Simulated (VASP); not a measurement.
# Atomic motion in the optical modes of PdTe₂

Merenskyite (PdTe₂), trigonal, space group P3̄m1 (No. 164); a = 4.052 Å and c = 5.201 Å. Drawn are three of the zone-centre modes. The arrows give direction and relative size of each atom's displacement. Modes computed with r²SCAN+rVV10 in VASP (10 × 10 × 8 k-points), at the computed lattice constants.

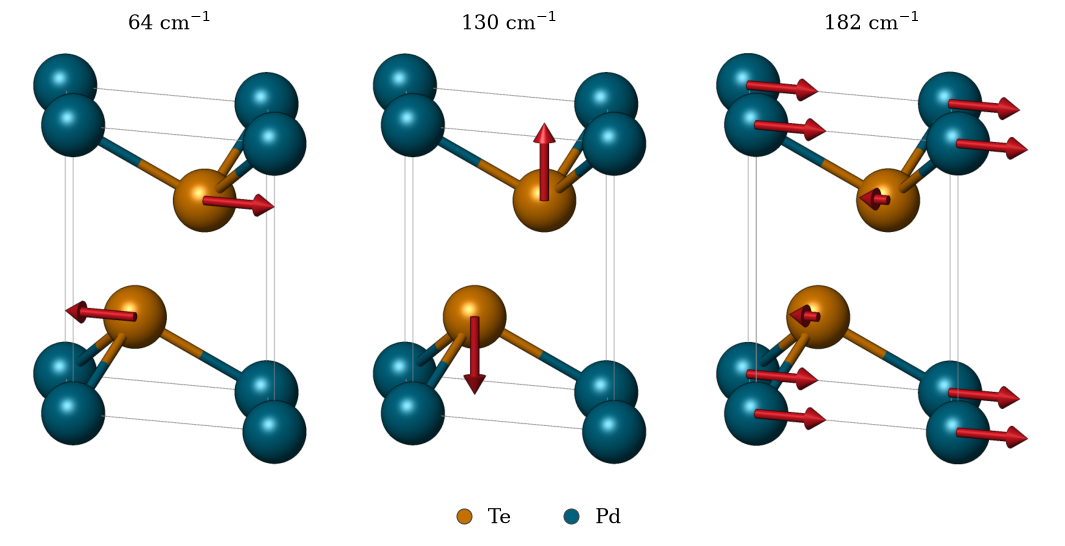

- The mode at 64 cm⁻¹ is twofold, so the motion can also point elsewhere; in it the Pd atom stays at rest and the Te atoms move.
- The mode at 130 cm⁻¹: the Pd atom stays at rest and the Te atoms move.
- The mode at 182 cm⁻¹ is twofold, so the motion can also point elsewhere; in it Pd has 71 % of the kinetic energy.

Cost of the run (VASP, finite displacements, r2SCAN+rVV10, Te2Pd, 3 atoms, k-mesh 10×10×8, cutoff 450 eV): 17 min of wall time on 4 MPI ranks of Intel Xeon Platinum 8488C (Sapphire Rapids), shared host.
